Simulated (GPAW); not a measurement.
# CaS (Oldhamite): changed settings of a GW run in GPAW, part 2 of 2

A base run on CaS (Oldhamite), then changed inputs.

GPAW 26.7.0; LDA and many-body steps on it, plane waves. Known limits of the many-body steps: not at the basis limit; coarse k mesh.

So far. Step 3 (Treatment of q = 0): Against G0W0 in GPAW (4×4×4 mesh, 145 bands, screening to 125 eV, Godby-Needs plasmon pole), the gap moves by +0.042 eV. Step 5 (Fit frequency of the plasmon pole): Against G0W0 in GPAW (4×4×4 mesh, 145 bands, screening to 125 eV, Godby-Needs plasmon pole), the gap moves by +0.054 eV.

The database entry behind the starting cell differs from later determinations by our own check (0.1 to 0.3 % short, probably kX units), so it need not match the best structure at ambient conditions.

## Step 6: No empty band in the sums

Level of this step: G0W0 on LDA, plane waves, PAW (GPAW).

run.py

```python
import json
import numpy as np
from gpaw.mpi import world
from gpaw.response.g0w0 import G0W0

gw = G0W0('full.gpw',
    filename='gw',
    kpts=[0, 5],
    bands=(6, 10),
    ecut=125,
    nbands=8,
    integrate_gamma='WS',
    ppa=True)
gw.calculate()
res = {mode: {k: v for k, v in r.items() if k != 'sigma_eskwn'}
       for mode, r in gw.all_results.items()}

if world.rank == 0:
    with open('result.json', 'w') as f:
        json.dump(res, f, default=lambda x: x.tolist())
```

Run with:

```
> mpirun -n 4 gpaw python run.py
```

Numbers of over 12 decimals in the logs are rounded to 6 here.

The program printed:

```text
Using integrator: PointIntegrator
FrequencyGridDescriptor(from 0.000+0.000j to 0.000+27.211j eV, 2 points)
Nonperiodic BCs:  [False False False]
Using integrator: PointIntegrator
FrequencyGridDescriptor(from 0.000+0.000j to 0.000+27.211j eV, 2 points)
Nonperiodic BCs:  [False False False]
  ___  _ _ _
 |   || | | |
 | | || | | |
 |__ ||_____|
 |___|

BZ k-points: Symmetries present (total): 48

  [... matrices ...]
64 k-points: 4 x 4 x 4 Monkhorst-Pack grid + [1/8,1/8,1/8]
8 k-points in the irreducible part of the Brillouin zone
       k-points in crystal coordinates                weights
   0:     0.00000000    0.00000000    0.00000000          1/64
   1:     0.25000000    0.25000000    0.00000000          6/64
   2:     0.25000000    0.25000000    0.25000000          8/64
[...]
6:     0.50000000    0.50000000    0.25000000         24/64
   7:     0.50000000    0.50000000    0.50000000          4/64

Distributing spins, k-points and bands (1 x 2 x 4) over 4 processes
Number of blocks: 1

Quasi particle states:
k-points (IBZ indices): [0, 5]
Band range: (6, 10)
  [... matrices ...]
Computational parameters:
Plane wave cut-off: 125 eV
Number of bands: 8
Coulomb cutoff: None
Broadening: 0.1 eV

fxc modes: GW
Kernel: RPA
Using Godby-Needs plasmon-pole approximation:
  Fitting energy: i*E0, E0 = 1.000 Hartree
Summing all q:

Calculating screened Coulomb potential
No Coulomb truncation
FrequencyGridDescriptor(from 0.000+0.000j to 0.000+27.211j eV, 2 points)
Removing empty qpoint cache files...

Calculating chi0 body with:
    Ground state adapter containing:
    Number of spins: 1
    Number of kpoints: 64
    Number of irreducible kpoints: 8
    Number of completely occupied states: 8
    Number of partially occupied states: 8
[...]
Number of frequency points: 2
    Planewave cutoff: 125.0
    Number of bands: 8
    Number of planewaves: 137
    Broadening (eta): 1e-06
    comm.size: 4
    kncomm.size: 4
    blockcomm.size: 1

    Memory estimate of potentially large arrays:
        chi0_wGG: 0.572784 M / cpu
Integrating chi0 body.

Symmetries of q_c:
    Direct symmetries (Uq -> q): 48
    Indirect symmetries (TUq -> q): 0
In total 48 allowed symmetries.

  [... matrices ...]
8 groups of equivalent kpoints. 87.5% reduction.

Integral kind: response function
Integrating chi0 head and wings.

Symmetries of q_c:
    Direct symmetries (Uq -> q): 48
    Indirect symmetries (TUq -> q): 0
In total 48 allowed symmetries.

  [... matrices ...]
8 groups of equivalent kpoints. 87.5% reduction.

Integral kind: response function wings

Calculating chi0 body with:
    Ground state adapter containing:
    Number of spins: 1
    Number of kpoints: 64
    Number of irreducible kpoints: 8
    Number of completely occupied states: 8
    Number of partially occupied states: 8
    Occupied states memory: 0.9765625 M / cpu

    Linear response parametrization:
[... the further q-points ...]

Results:
f:      Occupation numbers
eps:     KS-eigenvalues [eV]
vxc:     KS vxc [eV]
exx:     Exact exchange [eV]
sigma:   Self-energies [eV]
dsigma:  Self-energy derivatives
Z:       Renormalization factors
qp:      QP-energies [eV]

k-point 0 (0): (0.000, 0.000, 0.000)                GW
band       f     eps     vxc     exx   sigma  dsigma       Z      qp
                                                                   GW
   6   1.000   4.006 -15.356 -18.073     nan     nan     nan     nan
   7   1.000   4.006 -15.356 -18.073     nan     nan     nan     nan
   8   0.000   7.909 -11.714  -6.876     nan     nan     nan     nan
[...]
k-point 1 (5): (0.500, 0.500, 0.000)                GW
band       f     eps     vxc     exx   sigma  dsigma       Z      qp
                                                                   GW
[...]
8   0.000   6.170 -11.115  -5.825     nan     nan     nan     nan
   9   0.000   9.458 -16.464  -8.969     nan     nan     nan     nan
```

Elapsed: 5.1 s, on 4 MPI ranks of Arm Neoverse V2, shared host; peak memory 0.91 GiB.

The run ended normally, though the input holds a fault or crude settings.

The fault put into this input: no empty band in the sums.

## Step 7: Correction for sheets without truncation

Changes to run.py since step 6:

```diff
@@ -10,5 +10,6 @@
     ecut=125,
-    nbands=8,
-    integrate_gamma='WS',
-    ppa=True)
+    nbands=145,
+    integrate_gamma='sphere',
+    ppa=True,
+    q0_correction=True)
 gw.calculate()
```

Run with:

```
> mpirun -n 4 gpaw python run.py
```

The program printed:

```text
Using integrator: PointIntegrator
FrequencyGridDescriptor(from 0.000+0.000j to 0.000+27.211j eV, 2 points)
Nonperiodic BCs:  [False False False]
Using integrator: PointIntegrator
FrequencyGridDescriptor(from 0.000+0.000j to 0.000+27.211j eV, 2 points)
Nonperiodic BCs:  [False False False]

--- the script ended with ---
AssertionError
```

The job ended after 12 s (4 MPI ranks; peak memory 0.54 GiB).

The run stopped with an error after 12 s.

The fault put into this input: correction for sheets without truncation.

## Step 8: The runs together

Times are wall times on 4 MPI ranks of Arm Neoverse V2, shared host, good to a factor of about two.

```tsv
run	mesh	bands	screening cutoff (eV)	DFT gap (eV)	gap on the mesh (eV)	direct (eV)	time
base	4×4×4	145	125	2.164	4.126	5.050	20 s
treatment of q = 0	4×4×4	145	125	2.164	4.169	5.098	2.5 min
fewer bands	4×4×4	12	125	2.164	4.718	5.787	5.5 s
fit frequency of the plasmon pole	4×4×4	145	125	2.164	4.180	5.111	28 s
```

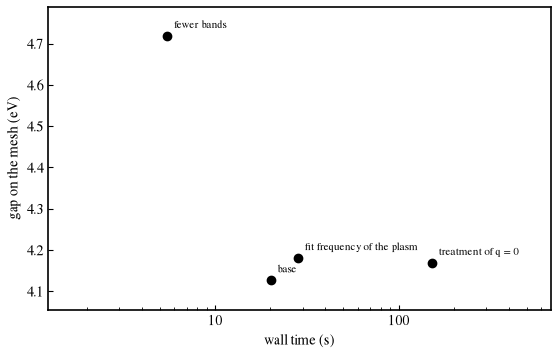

Result against wall time.

## Step 9: Results

```
base                              : 4.126 eV
treatment of q = 0                : 4.169 eV
fewer bands                       : 4.718 eV
fit frequency of the plasmon pole : 4.180 eV
known limits                      : not at the basis limit; coarse k mesh
```

What this shows: Treatment of q = 0: +0.042 eV against base (keys changed: integrate_gamma). Fewer bands: +0.592 eV against base (keys changed: nbands). Fit frequency of the plasmon pole: +0.054 eV against base (keys changed: E0). Bands and cutoff are finite, so the gap is not at the basis limit. The miss can reach some tenths of an eV and take either sign; the mesh is an error of its own. These stock PAW sets were not made for GW. In the G0W0 runs levels were corrected at 2 k points alone, so a gap called «on the mesh» is the least over those, and an edge elsewhere would be missed. The 4×4×4 mesh is coarse for this cell, which bears on the long-range parts of exchange and screening.

[Paths, hosts, dates, memory and timing lines, banners, echoed tables and standing remarks are left out of the program output.]

[Logs are printed without paths, hosts, clocks, repeated set-up lines and the standing remarks that a program may print on its own settings, such as how far it seeks lower states.]

[Runs of the session that timed out or met a known fault of the program may be left out.]

[Hosts, paths, dates, database ids (printed as entryN), source tags and the programs' standing remarks are cut or masked in the printed files.]
